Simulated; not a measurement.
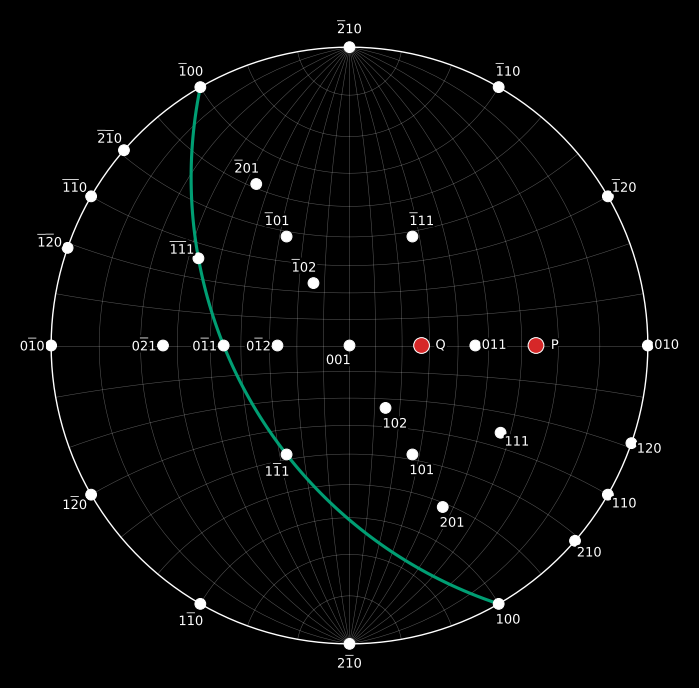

For BIr, the input geometry of an electronic-structure calculation (not necessarily at equilibrium): stereographic projection of plane normals (upper hemisphere) centred on (0 0 1). All values are computed from the atomic coordinates in the standard setting (tolerance 0.002 Å).

a = 3.042 Å, b = 3.042 Å, c = 2.703 Å, α = 90.00°, β = 90.00°, γ = 120.00°.

**Index the poles marked P, Q.**

P is (0 2 1), in four indices (0 2 −2 1), 64.0° from the centre; Q is (0 1 2), in four indices (0 1 −1 2), 27.2° from the centre.

**Which zone does the coloured great circle trace?**

The zone [0 1 1]: its poles satisfy k + l = 0.

**What is the angle between the normals of (0 −2 1) and (1 0 0), and what are their d_hkl = 1/|g|?**

116.7°; d = 1.184 Å and 2.635 Å.

The LDA single point behind this (2 atoms in its input) was stopped at its time limit after 13 s of wall time on one thread (processor not recorded). The program was a development build.
